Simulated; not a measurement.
## Run report: C4H9F3OSn, molecular dynamics (part 1 of 3)

System: C4H9F3OSn.
Method: RKS PBE/def2-SVP.

The geometry comes from this level: PBE0-D4/def2-TZVP.

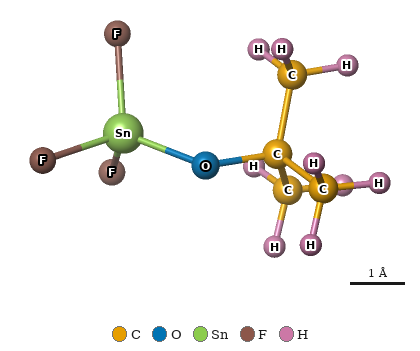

The structure as given in the input (ball-and-stick view, seen at a tilt). Sticks mark near contacts.

**Input**
```yaml
crystal:
  periodic: [false, false, false]
  atoms:
    - {symbol: C, position_ang: [-1.296089, -1.465528, 0.542439]}
    - {symbol: C, position_ang: [-0.263892, -0.378438, 0.294244]}
    - {symbol: C, position_ang: [-0.487613, 0.803437, 1.221084]}
    - {symbol: C, position_ang: [1.145280, -0.927162, 0.432149]}
    - {symbol: O, position_ang: [-0.500128, 0.022277, -1.073484]}
    - {symbol: Sn, position_ang: [0.514759, 1.382079, -1.962089]}
    - {symbol: F, position_ang: [0.413826, 3.100025, -1.173236]}
    - {symbol: F, position_ang: [-0.160481, 1.547399, -3.713165]}
    - {symbol: F, position_ang: [2.366401, 1.022395, -2.122692]}
    - {symbol: H, position_ang: [-1.206816, -1.846300, 1.561975]}
    - {symbol: H, position_ang: [-2.303595, -1.070258, 0.404174]}
    - {symbol: H, position_ang: [-1.149966, -2.293002, -0.153519]}
    - {symbol: H, position_ang: [-1.487838, 1.216885, 1.079795]}
    - {symbol: H, position_ang: [-0.383011, 0.498835, 2.264523]}
    - {symbol: H, position_ang: [0.241282, 1.600155, 1.038175]}
    - {symbol: H, position_ang: [1.315026, -1.300673, 1.444158]}
    - {symbol: H, position_ang: [1.307911, -1.746085, -0.270894]}
    - {symbol: H, position_ang: [1.897244, -0.154842, 0.238164]}
basis:
  gaussian: {orbitals: def2-SVP}
hamiltonian: {xc: {name: PBE}}
md: {timestep: 0.5 fs, n_steps: 30, ensemble: nve, temperature: 1500, initial_velocities: maxwell_boltzmann, seed: 396}
```

Machine: 4 CPU threads, shared host.

Launched with:
```bash
dft run in.yaml --threads 4 --pin off --events-out ev --progress --plain --max-ram 46080MiB --backend cuda --devices 0, --max-vram 37GiB
```

**Output**
```
Functional definition: PBE
  name "PBE"
  cite "Perdew, Burke & Ernzerhof, Phys. Rev. Lett. 77, 3865 (1996) doi:10.1103/PhysRevLett.77.3865"
  parent pbe
  parameter kappa = 0.804
  parameter beta = 0.06672455060314922
  exchange = pbe_x(kappa = kappa, mu = beta*pi^2/3)
  correlation = pbe_c(beta = beta)
2032 factors; their error is unknown
mean field evaluation 1: about -20278.3900 eV, gradient 9.9e1 eV
mean field evaluation 2: about -20212.5040 eV, gradient 2.0e2 eV
mean field evaluation 4: about -20298.7775 eV, gradient 1.8e1 eV
mean field evaluation 8: about -20299.3255 eV, gradient 3.6e-1 eV
mean field evaluation 16: about -20299.2447 eV, gradient 2.1e-3 eV
mean field -20299.24468046 eV, -745.9834826848 hartree, gradient 2.1e-5 eV, S^2 0.000000; 0 other end points of the search recorded, 0 dependent functions left out
the calculation of the forces begins
reference -20299.24472936 eV, -745.9834844817 hartree; 45, 45 occupied and 138, 138 virtual orbitals, 2032 factors
md step     0: t =     0.00 fs  T =  1500.0 K  F+E_penalty+E_count = -20299.24468046 eV  E_kin = 3.102240 eV  conserved = -20296.14244049 eV  (32 SCF iters)
these checks for a lower state are left out or cut short: starts, cluster_reference, orbital_swaps, neighbouring_geometries, increment
2032 factors; their error is unknown
mean field -20299.21751175 eV, -745.9824842529 hartree, gradient 1.8e-5 eV, S^2 0.000000; 0 other end points of the search recorded, 0 dependent functions left out
the calculation of the forces begins
reference -20299.21756062 eV, -745.9824860489 hartree; 45, 45 occupied and 138, 138 virtual orbitals, 2032 factors
md step     1: t =     0.50 fs  T =  1487.3 K  F+E_penalty+E_count = -20299.21751175 eV  E_kin = 3.075874 eV  conserved = -20296.14163766 eV  (33 SCF iters)
[... from here on the SCF iterations and repeated set-up lines of each step are left out, up to the last step ...]
md step     2: t =     1.00 fs  T =  1445.0 K  F+E_penalty+E_count = -20299.12820832 eV  E_kin = 2.988478 eV  conserved = -20296.13973009 eV  (34 SCF iters)
md step     3: t =     1.50 fs  T =  1387.0 K  F+E_penalty+E_count = -20299.00600424 eV  E_kin = 2.868481 eV  conserved = -20296.13752372 eV  (34 SCF iters)
md step     4: t =     2.00 fs  T =  1329.0 K  F+E_penalty+E_count = -20298.88464215 eV  E_kin = 2.748674 eV  conserved = -20296.13596834 eV  (34 SCF iters)
md step     5: t =     2.50 fs  T =  1282.6 K  F+E_penalty+E_count = -20298.78812945 eV  E_kin = 2.652528 eV  conserved = -20296.13560191 eV  (34 SCF iters)
md step     6: t =     3.00 fs  T =  1250.6 K  F+E_penalty+E_count = -20298.72264977 eV  E_kin = 2.586432 eV  conserved = -20296.13621761 eV  (34 SCF iters)
md step     7: t =     3.50 fs  T =  1229.2 K  F+E_penalty+E_count = -20298.67933349 eV  E_kin = 2.542214 eV  conserved = -20296.13711998 eV  (34 SCF iters)
md step     8: t =     4.00 fs  T =  1212.0 K  F+E_penalty+E_count = -20298.64430713 eV  E_kin = 2.506600 eV  conserved = -20296.13770685 eV  (34 SCF iters)
md step     9: t =     4.50 fs  T =  1194.3 K  F+E_penalty+E_count = -20298.60778204 eV  E_kin = 2.469971 eV  conserved = -20296.13781099 eV  (34 SCF iters)
md step    10: t =     5.00 fs  T =  1174.7 K  F+E_penalty+E_count = -20298.56704872 eV  E_kin = 2.429426 eV  conserved = -20296.13762310 eV  (34 SCF iters)
md step    11: t =     5.50 fs  T =  1154.0 K  F+E_penalty+E_count = -20298.52410399 eV  E_kin = 2.386669 eV  conserved = -20296.13743473 eV  (34 SCF iters)
md step    12: t =     6.00 fs  T =  1133.5 K  F+E_penalty+E_count = -20298.48157776 eV  E_kin = 2.344160 eV  conserved = -20296.13741779 eV  (34 SCF iters)
md step    13: t =     6.50 fs  T =  1113.4 K  F+E_penalty+E_count = -20298.44027546 eV  E_kin = 2.302754 eV  conserved = -20296.13752104 eV  (34 SCF iters)
md step    14: t =     7.00 fs  T =  1093.9 K  F+E_penalty+E_count = -20298.39994948 eV  E_kin = 2.262463 eV  conserved = -20296.13748601 eV  (35 SCF iters)
md step    15: t =     7.50 fs  T =  1076.3 K  F+E_penalty+E_count = -20298.36299492 eV  E_kin = 2.225988 eV  conserved = -20296.13700736 eV  (34 SCF iters)
md step    16: t =     8.00 fs  T =  1065.0 K  F+E_penalty+E_count = -20298.33856270 eV  E_kin = 2.202535 eV  conserved = -20296.13602736 eV  (34 SCF iters)
md step    17: t =     8.50 fs  T =  1067.5 K  F+E_penalty+E_count = -20298.34271751 eV  E_kin = 2.207712 eV  conserved = -20296.13500534 eV  (36 SCF iters)
md step    18: t =     9.00 fs  T =  1091.0 K  F+E_penalty+E_count = -20298.39111032 eV  E_kin = 2.256316 eV  conserved = -20296.13479403 eV  (37 SCF iters)
md step    19: t =     9.50 fs  T =  1136.5 K  F+E_penalty+E_count = -20298.48642826 eV  E_kin = 2.350429 eV  conserved = -20296.13599889 eV  (35 SCF iters)
md step    20: t =    10.00 fs  T =  1195.1 K  F+E_penalty+E_count = -20298.60992846 eV  E_kin = 2.471588 eV  conserved = -20296.13834090 eV  (34 SCF iters)
md step    21: t =    10.50 fs  T =  1250.0 K  F+E_penalty+E_count = -20298.72585069 eV  E_kin = 2.585104 eV  conserved = -20296.14074652 eV  (35 SCF iters)
md step    22: t =    11.00 fs  T =  1283.9 K  F+E_penalty+E_count = -20298.79737268 eV  E_kin = 2.655297 eV  conserved = -20296.14207555 eV  (35 SCF iters)
md step    23: t =    11.50 fs  T =  1287.1 K  F+E_penalty+E_count = -20298.80368186 eV  E_kin = 2.661888 eV  conserved = -20296.14179396 eV  (35 SCF iters)
md step    24: t =    12.00 fs  T =  1261.0 K  F+E_penalty+E_count = -20298.74822090 eV  E_kin = 2.608051 eV  conserved = -20296.14016978 eV  (35 SCF iters)
md step    25: t =    12.50 fs  T =  1216.9 K  F+E_penalty+E_count = -20298.65477805 eV  E_kin = 2.516686 eV  conserved = -20296.13809163 eV  (35 SCF iters)
md step    26: t =    13.00 fs  T =  1169.0 K  F+E_penalty+E_count = -20298.55421713 eV  E_kin = 2.417634 eV  conserved = -20296.13658323 eV  (35 SCF iters)
md step    27: t =    13.50 fs  T =  1128.0 K  F+E_penalty+E_count = -20298.46918844 eV  E_kin = 2.332984 eV  conserved = -20296.13620438 eV  (35 SCF iters)
md step    28: t =    14.00 fs  T =  1097.1 K  F+E_penalty+E_count = -20298.40564821 eV  E_kin = 2.268893 eV  conserved = -20296.13675511 eV  (35 SCF iters)
md step    29: t =    14.50 fs  T =  1072.4 K  F+E_penalty+E_count = -20298.35545035 eV  E_kin = 2.217884 eV  conserved = -20296.13756592 eV  (36 SCF iters)
these checks for a lower state are left out or cut short: starts, cluster_reference, orbital_swaps, neighbouring_geometries, increment
2032 factors; their error is unknown
mean field evaluation 256: about -20298.3060 eV, gradient 1.3e-5 eV
mean field -20298.30599343 eV, -745.9489865725 hartree, gradient 1.3e-5 eV, S^2 0.000000; 0 other end points of the search recorded, 0 dependent functions left out
the calculation of the forces begins
reference -20298.30604219 eV, -745.9489883644 hartree; 45, 45 occupied and 138, 138 virtual orbitals, 2032 factors
2032 factors; their error is unknown
mean field -20298.30599343 eV, -745.9489865725 hartree, gradient 2.0e-5 eV, S^2 0.000000; 1 other end points of the search recorded, 0 dependent functions left out
the calculation of the forces begins
reference -20298.30604219 eV, -745.9489883644 hartree; 45, 45 occupied and 138, 138 virtual orbitals, 2032 factors
md step    30: t =    15.00 fs  T =  1048.2 K  F+E_penalty+E_count = -20298.30599343 eV  E_kin = 2.167936 eV  conserved = -20296.13805781 eV  (38 SCF iters)
```

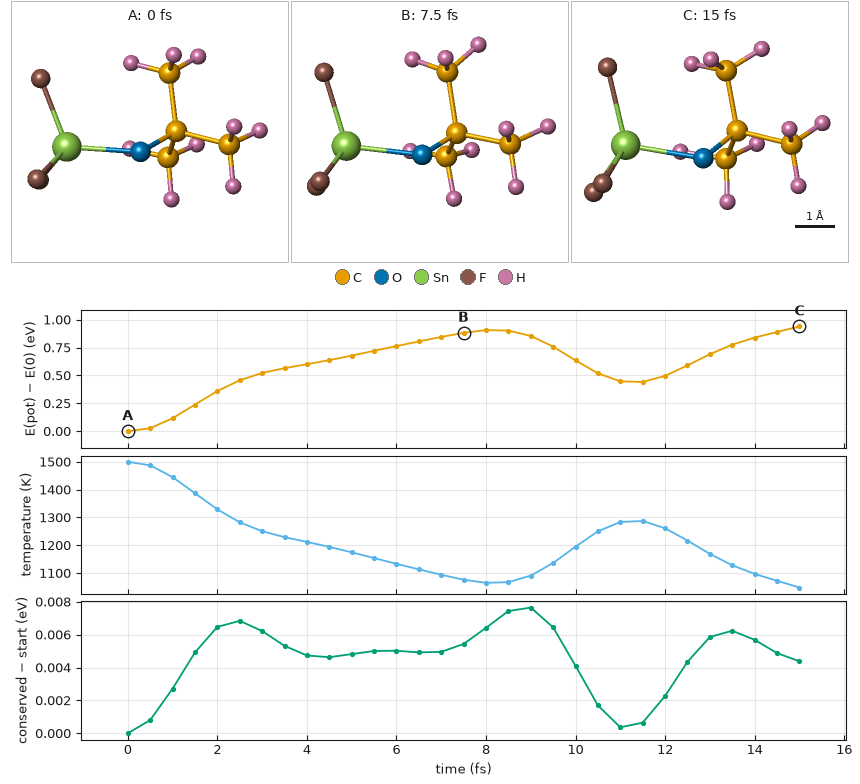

Frames of the molecular dynamics (ball-and-stick, seen at a tilt) above the curves, on which the letters mark them. The trajectory kept here has 31 frames over 15 fs. The temperature starts at 1500 K, ranges from 1048 to 1500 K and averages 1153 K over the second half. The potential energy ends 0.939 eV above its first value. The conserved quantity stays within 0.0076 eV. After an unweighted best fit of the last frame on the first, the root-mean-square displacement is 0.26 Å, and H13 has moved furthest (0.52 Å).

```
Total energy: -20298.30604219 eV, -745.9489883644 hartree
Atom 0 at    -1.401921    -1.479065     0.550203 Å, force     0.528849     1.441728    -0.420547 eV/Å
Atom 1 at    -0.289457    -0.378101     0.316059 Å, force    -0.715634    -0.173811    -1.013771 eV/Å
Atom 2 at    -0.557213     0.931069     1.161088 Å, force     0.880038    -1.103066    -0.897430 eV/Å
Atom 3 at     1.138072    -0.905791     0.379534 Å, force     1.043460     0.523195     1.079317 eV/Å
Atom 4 at    -0.477649    -0.147432    -1.130317 Å, force     0.165671     1.300120     0.386960 eV/Å
Atom 5 at     0.575391     1.418496    -1.919852 Å, force    -0.682131     0.065395    -0.795309 eV/Å
Atom 6 at     0.196239     3.200012    -0.932677 Å, force     0.578617    -1.677706    -1.027220 eV/Å
Atom 7 at    -0.238911     1.362691    -3.741519 Å, force     0.443493     0.396239     1.054180 eV/Å
Atom 8 at     2.430876     0.894342    -2.453143 Å, force    -0.808364     0.563363     0.566336 eV/Å
Atom 9 at    -1.510713    -1.706631     1.606527 Å, force     0.102187    -0.340493     0.706081 eV/Å
Atom 10 at    -2.343931    -1.000570     0.220506 Å, force    -0.102703    -0.189807    -0.062506 eV/Å
Atom 11 at    -1.209389    -2.376023    -0.055295 Å, force     0.062493    -0.164259    -0.039913 eV/Å
Atom 12 at    -1.261217     1.557372     0.616583 Å, force    -0.873334     0.122166    -0.079324 eV/Å
Atom 13 at    -0.924350     0.674611     2.177451 Å, force     0.285258     0.332550    -0.051109 eV/Å
Atom 14 at     0.368724     1.558872     1.122684 Å, force    -0.101723    -0.263570     0.596331 eV/Å
Atom 15 at     1.326872    -1.288311     1.500127 Å, force     0.352359     0.708661    -2.203760 eV/Å
Atom 16 at     1.253075    -1.701382    -0.417124 Å, force     0.009804     0.224768     0.891524 eV/Å
Atom 17 at     1.878844    -0.016285    -0.018937 Å, force    -1.168340    -1.765470     1.310159 eV/Å
Dipole moment:    -0.095859    -0.298584     0.804961 e Å
```

**Trajectory as extended XYZ (Å, eV, eV/Å), 26 of the 31 frames kept, from step=0 to step=30**
```
18
Properties=species:S:1:pos:R:3:forces:R:3 step=0 time_fs=0.0 energy=-20299.24468 temperature=1500.0
C    -1.2961   -1.4655    0.5424    0.0889   0.0899  -0.0131
C    -0.2639   -0.3784    0.2942    0.0574   0.0509   0.0074
C    -0.4876    0.8034    1.2211    0.0461  -0.1141  -0.0420
C     1.1453   -0.9272    0.4321   -0.1129   0.0543   0.0348
O    -0.5001    0.0223   -1.0735   -0.9023  -0.9492   0.2192
Sn    0.5148    1.3821   -1.9621    0.0170  -0.0449   0.1333
F     0.4138    3.1000   -1.1732   -0.0716   1.2695   0.6040
F    -0.1605    1.5474   -3.7132   -0.5153   0.1102  -1.3009
F     2.3664    1.0224   -2.1227    1.3771  -0.2723  -0.1004
H    -1.2068   -1.8463    1.5620    0.0282  -0.2022   0.5019
H    -2.3036   -1.0703    0.4042   -0.5171   0.1822  -0.0772
H    -1.1500   -2.2930   -0.1535    0.0539  -0.4230  -0.3531
H    -1.4878    1.2169    1.0798   -0.5038   0.2243  -0.0606
H    -0.3830    0.4988    2.2645    0.0402  -0.1169   0.5464
H     0.2413    1.6002    1.0382    0.3314   0.3958  -0.1201
H     1.3150   -1.3007    1.4442    0.1250  -0.2067   0.5054
H     1.3079   -1.7461   -0.2709    0.1007  -0.4163  -0.3526
H     1.8972   -0.1548    0.2382    0.3569   0.3685  -0.1323
18
Properties=species:S:1:pos:R:3:forces:R:3 step=1 time_fs=0.5 energy=-20299.21751 temperature=1487.3
C    -1.2965   -1.4663    0.5460   -0.0660   0.4614  -0.7631
C    -0.2666   -0.3826    0.2887    0.1778   0.3587   0.4101
C    -0.4888    0.8083    1.2194    0.4473  -0.3445  -0.1462
C     1.1384   -0.9218    0.4284    0.7789  -0.0148   0.4815
O    -0.4976    0.0168   -1.0739   -0.9170  -0.8781   0.0865
Sn    0.5169    1.3832   -1.9607   -0.0239   0.0323   0.1788
F     0.4063    3.1037   -1.1650   -0.0569   1.1054   0.5248
F    -0.1628    1.5410   -3.7134   -0.4921   0.1088  -1.2227
F     2.3673    1.0181   -2.1338    1.3384  -0.2501  -0.0998
H    -1.2282   -1.8431    1.5444    0.1228  -0.4438   1.2861
H    -2.2954   -1.0617    0.3881   -0.6022   0.1985  -0.0569
H    -1.1601   -2.2891   -0.1495    0.1121  -0.5726  -0.4727
H    -1.4747    1.2128    1.0665   -0.9867   0.4934  -0.1744
H    -0.4065    0.5259    2.2668    0.0657  -0.2833   0.6631
H     0.2488    1.6021    1.0569    0.3051   0.3686  -0.2112
H     1.3381   -1.3134    1.4501   -0.1102   0.0629  -0.0384
H     1.2975   -1.7523   -0.2664    0.1300  -0.3053  -0.3563
H     1.9233   -0.1474    0.2411   -0.2231  -0.0974  -0.0892
18
Properties=species:S:1:pos:R:3:forces:R:3 step=2 time_fs=1.0 energy=-20299.12821 temperature=1445.0
C    -1.2969   -1.4670    0.5494   -0.2401   0.7986  -1.5186
C    -0.2693   -0.3868    0.2833    0.2845   0.6480   0.8025
C    -0.4900    0.8130    1.2176    0.8295  -0.5256  -0.1695
C     1.1316   -0.9165    0.4248    1.6361  -0.1811   0.8572
O    -0.4952    0.0112   -1.0742   -0.9317  -0.8029  -0.0503
Sn    0.5190    1.3843   -1.9594   -0.0614   0.1076   0.2195
F     0.3988    3.1074   -1.1566   -0.0409   0.9410   0.4443
F    -0.1651    1.5346   -3.7138   -0.4667   0.1074  -1.1396
F     2.3684    1.0138   -2.1449    1.2919  -0.2269  -0.0980
H    -1.2493   -1.8410    1.5298    0.1864  -0.6725   2.0239
H    -2.2887   -1.0527    0.3720   -0.6269   0.1892  -0.0272
H    -1.1700   -2.2865   -0.1465    0.1596  -0.6755  -0.5512
H    -1.4638    1.2100    1.0528   -1.4005   0.7346  -0.2903
H    -0.4299    0.5523    2.2706    0.0787  -0.4188   0.7015
H     0.2571    1.6050    1.0750    0.2440   0.3048  -0.2918
H     1.3609   -1.3260    1.4560   -0.3489   0.3177  -0.5156
H     1.2875   -1.7593   -0.2627    0.1530  -0.1627  -0.3308
H     1.9488   -0.1402    0.2438   -0.7465  -0.4829  -0.0658
```

Cost: the run behind this (18 atoms in its input) took 39 s of wall time on one NVIDIA H100 GPU, with 4 threads of AMD EPYC 7R13. The machine and GPU were shared, so the time is rough. The program was a development build.
